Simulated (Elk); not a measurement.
## Electronic structure of magnetic MnAs

How do the spin channels of MnAs fill?

Method: PBE; all-electron APW+lo, Dirac cores, scalar-relativistic bands, in Elk 11.2.3 (patched build).

The database entry behind the starting cell differs from later determinations by our own check (0.1 to 0.3 % short, probably kX units), so it need not match the best structure at ambient conditions.

### Step 1. The structure

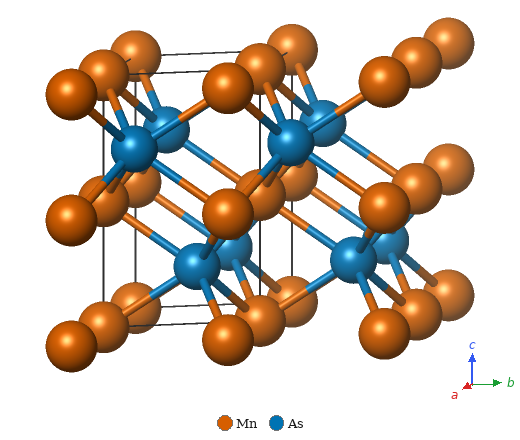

The starting structure, seen slightly off an axis (manganese orange, arsenic blue). 2×2×1 cells are drawn. Bonds to atoms that aren't drawn are left out. Some periodic images of atoms are drawn too.

### Step 2. Ground-state run

Bands and densities of states are read from a converged potential, so the magnetic state comes first.

This is the lowest of the starts that converged (ferro ++).

Moments are seeded by fields in the spheres (the last three columns under atoms), set against the wanted direction and reduced each loop.

Contents of elk.in:

```
tasks
  0

xctype
  20

rgkmax
  7.0

nempty
  12

swidth
  0.001837

reducebf
  0.5

epsengy
  1e-05

maxscl
  100

lmaxi
  3

spinpol
  .true.

sppath
  './'

avec
  7.01088392236 0.00000000000 0.00000000000
  -3.50544196118 6.07160357967 0.00000000000
  0.00000000000 0.00000000000 10.75443137525

atoms
  2
  'Mn.in'
  2
  0.0000000000 0.0000000000 0.0000000000   0.000000 0.000000 -0.175000
  0.0000000000 0.0000000000 0.5000000000   0.000000 0.000000 -0.175000
  'As.in'
  2
  0.3333333333 0.6666666667 0.2500000000   0.000000 0.000000 0.000000
  0.6666666667 0.3333333333 0.7500000000   0.000000 0.000000 0.000000

ngridk
  10 10 6
```

Command:

```console
$ OMP_NUM_THREADS=4 elk
```

Numbers of over 12 decimals in the logs are rounded to 6 here.

Output:

```text
Warning(gndstate): core states of species 2 leak from the muffin-tin :   0.1427835973E-03

--- INFO.OUT ---
┌─────────────────────────┐
│ Elk code version 11.2.3 │
└─────────────────────────┘

All units are atomic (Hartree, Bohr, etc.)

┌─────────────────────────────────────────────────┐
│ Ground-state run starting from atomic densities │
└─────────────────────────────────────────────────┘

Lattice vectors :
   7.010883922       0.000000000       0.000000000
  -3.505441961       6.071603580       0.000000000
   0.000000000       0.000000000       10.75443138

Species : 1 (Mn)
 parameters loaded from : Mn.in
 name : manganese
 nuclear charge    :   -25.00000000
 electronic charge :    25.00000000
 atomic mass :    100145.9370
 muffin-tin radius :    2.400000000
 number of radial points in muffin-tin :    993
 inner part over the whole radius :   0.9953723401E-02
 number on inner part of muffin-tin    :    700
 approximate nuclear radius :   0.7074591925E-04
 number of mesh points to nuclear radius :    330
 atomic positions (lattice), magnetic fields (Cartesian) :
  1 :   0.00000000  0.00000000  0.00000000    0.00000000  0.00000000 -0.17500000
  2 :   0.00000000  0.00000000  0.50000000    0.00000000  0.00000000 -0.17500000

Species : 2 (As)
 parameters loaded from : As.in
 name : arsenic
 nuclear charge    :   -33.00000000
 electronic charge :    33.00000000
 atomic mass :    136573.7220
 muffin-tin radius :    2.400000000
 number of radial points in muffin-tin :    993
 inner part over the whole radius :   0.9862024899E-02
 number on inner part of muffin-tin    :    702
 approximate nuclear radius :   0.7712558785E-04
 number of mesh points to nuclear radius :    341
 atomic positions (lattice), magnetic fields (Cartesian) :
  1 :   0.33333333 -0.33333333  0.25000000    0.00000000  0.00000000  0.00000000
  2 :  -0.33333333  0.33333333 -0.25000000    0.00000000  0.00000000  0.00000000

Total number of atoms per unit cell :    4
Total muffin-tin volume :    231.6233432
 ratio of muffin-tin to unit cell volume :   0.5059629175

Spin treatment :
 spin-polarised
 global magnetic field (Cartesian) :    0.000000000       0.000000000       0.000000000
 collinear magnetisation in z-direction

Number of Bravais lattice symmetries :   24
Number of crystal symmetries         :   24
Crystal has inversion symmetry
Real symmetric eigensolver will be used

k-point grid :     10    10     6
k-point offset :    0.000000000       0.000000000       0.000000000
k-point set is reduced with full crystal symmetry group
Total number of k-points :       56

Muffin-tin radius times maximum |G+k| :    7.000000000
 using average radius
Maximum |G+k| for APW functions       :    2.916666667
Maximum (1/2)|G+k|²                   :    4.253472222
Maximum |G| for potential and density :    12.00000000
Constant for pseudocharge density :    7
 order of it for each species :   14  14
 order of it for pair densities of each species (exact exchange by exxq0 0: 14) :   10  10
Radial integration step length :    1

G-vector grid sizes :     27    27    42
Number of G-vectors :    13379

Maximum angular momentum used for
 APW functions            :    8
 outer part of muffin-tin :    6
 inner part of muffin-tin :    3

Number of empty states         :     48
Total number of valence states :    158
Total number of core states    :     56

Third-order local-orbitals added for an l without core states : T
Total number of local-orbitals :     86

Exchange-correlation functional :     20     0     0
 Perdew-Burke-Ernzerhof, Phys. Rev. Lett. 77, 3865 (1996)
 gradient requirement :    1
 generalised gradient approximation (GGA)

Smearing type :    3
 Fermi-Dirac
Smearing width :   0.1837000000E-02
Effective electronic temperature (K) :    580.0787206

Mixing type :    3
 Broyden mixing, J. Phys. A: Math. Gen. 17, L317 (1984)

Kohn-Sham potential initialised from atomic data

┌──────────────────────────────┐
│ Self-consistent loop started │
└──────────────────────────────┘

┌─────────────────┐
│ Loop number : 1 │
└─────────────────┘

Energies :
 Fermi                       :     0.134028
 sum of occupied eigenvalues :     -3967.6978184617
 electron kinetic            :      6970.9160827637
 core electron kinetic       :      6368.7871197212
 Coulomb                     :     -13538.460269955
 Coulomb potential           :     -10569.318356172
 nuclear-nuclear             :     -989.52072950499
 electron-nuclear            :     -14556.030342395
 Hartree                     :      2007.0908019453
 Madelung                    :     -8253.8010918685
 xc potential                :     -369.04005990300
 xc effective B-field        :    -0.283163
 external B-field            :      0.000000
 exchange                    :     -267.12075559125
 correlation                 :     -5.528653
 electron entropic           :    -0.85758625590209E-03
 total energy                :     -6840.1944538442
 (external B-field energy excluded from total)

Density of states at Fermi energy :    76.67711529
 (states/Hartree/unit cell)

Estimated indirect band gap :   0.6615209425E-03
 from k-point 28 to k-point 43
Estimated direct band gap   :   0.3068430140E-02
 at k-point 44

Charges :
 core                        :    56.00000000
 valence                     :    60.00000000
 interstitial                :    5.200771821
 muffin-tins (core leakage)
  species : 1 (Mn)
   atom 1                    :    24.12178649     ( -0.2246773452E-06)
   atom 2                    :    24.12178649     ( -0.2246773452E-06)
  species : 2 (As)
   atom 1                    :    31.27782760     (  0.1463372492E-03)
   atom 2                    :    31.27782760     (  0.1463372492E-03)
 total in muffin-tins        :    110.7992282
 total calculated charge     :    115.9982904
 total charge                :    116.0000000
 error                       :   0.1709614933E-02

Moments :
 interstitial                :   0.3525201458E-01
 muffin-tins
  species : 1 (Mn)
   atom 1                    :    2.732151121
   atom 2                    :    2.732151121
  species : 2 (As)
   atom 1                    :  -0.1027994798
   atom 2                    :  -0.1027994798
 total in muffin-tins        :    5.258703282
 total moment                :    5.293955297

[... earlier loops left out ...]

┌──────────────────┐
│ Loop number : 20 │
└──────────────────┘

Energies :
 Fermi                       :     0.271796
 sum of occupied eigenvalues :     -3954.5324046306
 electron kinetic            :      6970.0377321280
 core electron kinetic       :      6368.4739822703
 Coulomb                     :     -13537.104758152
 Coulomb potential           :     -10570.443397244
 nuclear-nuclear             :     -989.52072950499
 electron-nuclear            :     -14551.986138689
 Hartree                     :      2004.4021100415
 Madelung                    :     -8251.8830595305
 xc potential                :     -353.73612478318
 xc effective B-field        :    -0.390615
 external B-field            :      0.000000
 exchange                    :     -266.94080343045
 correlation                 :     -5.517176
 electron entropic           :    -0.87439345573634E-03
 total energy                :     -6839.5258796970
 (external B-field energy excluded from total)

Density of states at Fermi energy :    80.61993346
 (states/Hartree/unit cell)

Estimated indirect band gap :   0.5836681237E-03
 from k-point 28 to k-point 1
Estimated direct band gap   :   0.4431337211E-02
 at k-point 50

Charges :
 core                        :    56.00000000
 valence                     :    60.00000000
 interstitial                :    5.280703977
 muffin-tins (core leakage)
  species : 1 (Mn)
   atom 1                    :    23.80569147     ( -0.2246773576E-06)
   atom 2                    :    23.80569147     ( -0.2246773576E-06)
  species : 2 (As)
   atom 1                    :    31.55395654     (  0.1427835973E-03)
   atom 2                    :    31.55395654     (  0.1427835973E-03)
 total in muffin-tins        :    110.7192960
 total calculated charge     :    115.9982001
 total charge                :    116.0000000
 error                       :   0.1799944223E-02

Moments :
 interstitial                :   0.1281445297
 muffin-tins
  species : 1 (Mn)
   atom 1                    :    3.207295896
   atom 2                    :    3.207295896
  species : 2 (As)
   atom 1                    :  -0.1457997630
   atom 2                    :  -0.1457997630
 total in muffin-tins        :    6.122992265
 total moment                :    6.251136795

┌──────────────────────────────┐
│ Self-consistent loop stopped │
└──────────────────────────────┘

Warning : core states of species 2 leak from the muffin-tin :   0.1427835973E-03

Wrote STATE.OUT
```

Wall time 4.1 min (4 threads of Arm Neoverse V2, shared host); peak memory 0.53 GiB.

Spin moment in the muffin-tin sphere by atom:

| atom | spin moment in the muffin-tin sphere (μB) |
| --- | --- |
| Mn1 | 3.21 |
| Mn2 | 3.21 |
| As3 | -0.15 |
| As4 | -0.15 |

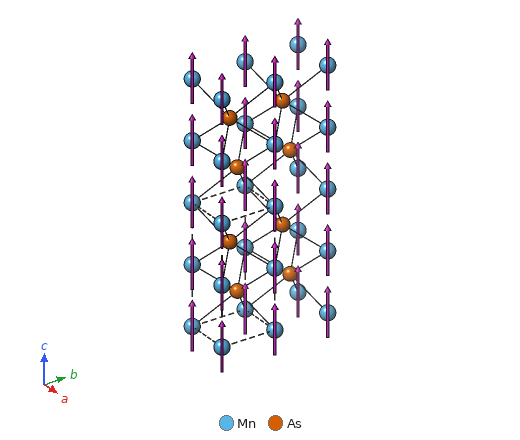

Spin moment in the muffin-tin sphere as arrows, the longest 3.21 μB. Up and down stand for the sign. Arrows give size and sign along the axis of quantisation, drawn up and down the page. Bonds to atoms that aren't drawn are left out. 1×2×2 cells are drawn. Some periodic images of atoms are drawn too.

Read from the output:

| Property | Result |
| --- | --- |
| density of states at the Fermi level | 2.963 states/eV/cell |
| moment between the spheres | 0.1281 μB |
| magnetization | 6.251 μB |
| final state | ferromagnetic |

### Step 3. Bands and density of states

The potential is kept. Point names follow a standard table for this cell's lattice and can differ from other conventions. The density of states is interpolated from the levels on the mesh (so its value at the Fermi level can differ from the smeared one of the ground-state run), and the bands are solved anew along a path of special points.

Changes to elk.in since step 2:

```diff
@@ -1,3 +1,7 @@
 tasks
-  0
+  10
+  20
+  15
+  33
+  73
 
@@ -42,4 +46,4 @@
   2
-  0.0000000000 0.0000000000 0.0000000000   0.000000 0.000000 -0.175000
-  0.0000000000 0.0000000000 0.5000000000   0.000000 0.000000 -0.175000
+  0.0000000000 0.0000000000 0.0000000000   0.000000 0.000000 -0.000175
+  0.0000000000 0.0000000000 0.5000000000   0.000000 0.000000 -0.000175
   'As.in'
@@ -51 +55,22 @@
   10 10 6
+
+wplot
+  300 60 1
+  -0.35000 0.25000
+
+plot1d
+  7 84
+  0.00000000 0.00000000 0.00000000
+  0.50000000 0.00000000 0.00000000
+  0.33333333 0.33333333 0.00000000
+  0.00000000 0.00000000 0.00000000
+  0.00000000 0.00000000 0.50000000
+  0.50000000 0.00000000 0.50000000
+  0.33333333 0.33333333 0.50000000
+
+plot3d
+  0 0 0
+  1 0 0
+  0 1 0
+  0 0 1
+  19 19 29
```

Command:

```console
$ OMP_NUM_THREADS=4 elk
```

Output:

```text
┌─────────────────────────────────┐
│ Elk code version 11.2.3 started │
└─────────────────────────────────┘

Info(readinput): the functional depends on the density's gradient
 muffin-tin radial points multiplied by    2.00000
 (not where nrmtscf is given)

┌───────────────────┐
│ Current task : 10 │
└───────────────────┘

Info(writedos):
 Total density of states written to TDOS.OUT

 Partial density of states written to PDOS_Sss_Aaaaa.OUT
 for all species and atoms

 Spin-quantisation axis :    0.000000000       0.000000000       1.000000000

 Eigenvalues of a random matrix symmetrised with the site
 symmetries in the Yₗₘ basis written to ELMIREP.OUT for all
 species and atoms. Degenerate eigenvalues correspond to
 irreducible representations of each site symmetry group

 Interstitial density of states written to IDOS.OUT

 Fermi energy is at zero in plots

 DOS units are states/Hartree/unit cell

┌───────────────────┐
│ Current task : 20 │
└───────────────────┘

Info(bandstr):
 Band structure plot written to BAND.OUT

 Fermi energy is at zero in plot

 Vertex location lines written to BANDLINES.OUT

┌───────────────────┐
│ Current task : 15 │
└───────────────────┘

Info(writelsj):
 muffin-tin L, S and J expectation values written to LSJ.OUT

┌───────────────────┐
│ Current task : 33 │
└───────────────────┘

Info(rhoplot): 3D density plot written to RHO3D.OUT

┌───────────────────┐
│ Current task : 73 │
└───────────────────┘

Info(vecplot):
 3D magnetisation density written to MAG3D.OUT

┌──────────────────┐
│ Elk code stopped │
└──────────────────┘
```

Run time: 2.1 min. Hardware: 4 threads; peak memory 0.6 GiB; 6.4 min of CPU time.

Electronic bands along the path, in eV, zero at the Fermi level; # counts the bands kept:

| point | #12 | #13 | #14 | #15 | #25 | #26 | #27 | #28 |
| --- | --- | --- | --- | --- | --- | --- | --- | --- |
| Γ | 0.55 | 0.55 | 1.49 | 2.87 | -0.13 | -0.13 | 0.01 | 0.01 |
| M | -1.85 | -1.62 | -0.54 | 1.07 | -2.70 | -2.04 | -1.31 | 0.67 |
| K | -1.65 | -0.46 | -0.46 | 0.29 | -2.99 | -2.68 | -0.04 | 0.68 |
| Γ | 0.55 | 0.55 | 1.49 | 2.87 | -0.13 | -0.13 | 0.01 | 0.01 |
| A | -1.05 | 2.03 | 2.03 | 2.03 | -1.99 | -1.99 | 0.41 | 0.41 |
| L | -1.91 | 0.47 | 0.47 | 1.31 | -2.33 | -2.33 | -0.07 | -0.07 |
| H | -1.52 | -1.47 | -1.47 | 2.74 | -2.20 | -2.20 | 0.47 | 0.47 |

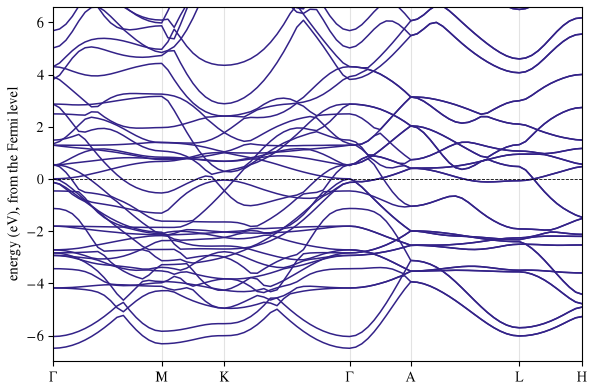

Electronic bands along the path.

The density of states has structure finer than the step of the table below, so its rows give means over 1 eV, whole bins alone (the curve runs from -9.52 to 6.75 eV). Peaks (eV: height): up -5.4: 1.74, -3.4: 5.35, -2.2: 6.12, 1.3: 1.55; down -2.2: 3.51, 0.9: 6.13, 1.4: 4.00, 2.2: 3.65; Mn1 d up -3.4: 1.51, -2.2: 2.72; Mn1 d down 0.9: 2.62, 1.4: 1.67, 2.2: 1.32, 2.8: 0.654; As3 p up -5.4: 0.260, -4.0: 0.354, -3.4: 0.462, 2.2: 0.282.

Table of density of states by energy, zero at the Fermi level; means over each step; values in states/eV/cell:

| energy (eV) | up | down | Mn1 d up | Mn1 d down | As3 p up | As3 p down |
| --- | --- | --- | --- | --- | --- | --- |
| -7 | 2.4e-5 | 0 | 0 | 0 | 3.1e-6 | 0 |
| -6 | 0.728 | 0.218 | 0.0519 | 0.00687 | 0.108 | 0.0369 |
| -5 | 1.13 | 1.11 | 0.141 | 0.0413 | 0.159 | 0.199 |
| -4 | 2.58 | 0.834 | 0.654 | 0.0490 | 0.275 | 0.153 |
| -3 | 2.96 | 1.88 | 1.02 | 0.219 | 0.162 | 0.353 |
| -2 | 3.62 | 1.75 | 1.57 | 0.293 | 0.0523 | 0.306 |
| -1 | 1.54 | 0.513 | 0.512 | 0.155 | 0.102 | 0.0328 |
| 0 | 1.14 | 1.49 | 0.276 | 0.579 | 0.127 | 0.0165 |
| 1 | 1.05 | 4.18 | 0.190 | 1.73 | 0.164 | 0.0740 |
| 2 | 1.12 | 2.00 | 0.180 | 0.744 | 0.218 | 0.0907 |
| 3 | 0.140 | 1.64 | 0.0207 | 0.475 | 0.0280 | 0.161 |
| 4 | 0.301 | 0.398 | 0.0104 | 0.0978 | 0.0144 | 0.0516 |
| 5 | 0.879 | 0.485 | 0.0346 | 0.0302 | 0.0418 | 0.0210 |
| 6 | 0.856 | 0.985 | 0.0337 | 0.0660 | 0.0467 | 0.0414 |

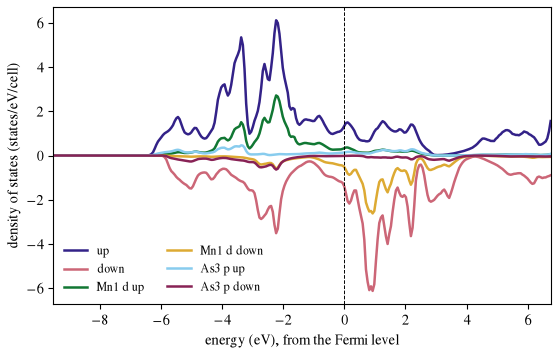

Density of states, plotted against energy. Down spins are drawn negative.

### Step 4. Summary of results

```yaml
state: ferromagnetic
largest_moment: 3.21 μB
```

Right at the Fermi level (the table gives means over its steps) the density of states is 1.3 states/eV a cell for spin up and 1.4 for spin down. Within the window shown, the centres of the Mn1 d states of the two spins lie 2.8 eV apart, a rough measure of the splitting of the spins. The state is the lowest of the starts that converged. These are Kohn–Sham levels without spin–orbit coupling.

[Logs and program files are shortened in this print: banners, set-up blocks, solver, clock and traceback lines can be left out without a mark of their own.]

[Logs are printed without paths, hosts, clocks, repeated set-up lines and the standing remarks that a program may print on its own settings, such as how far it seeks lower states.]

[Hosts, paths, dates, database ids (printed as entryN), source tags and the programs' standing remarks are cut or masked in the printed files.]

[Where a cell is said to come from a database of computed structures, the database is the Materials Project.]
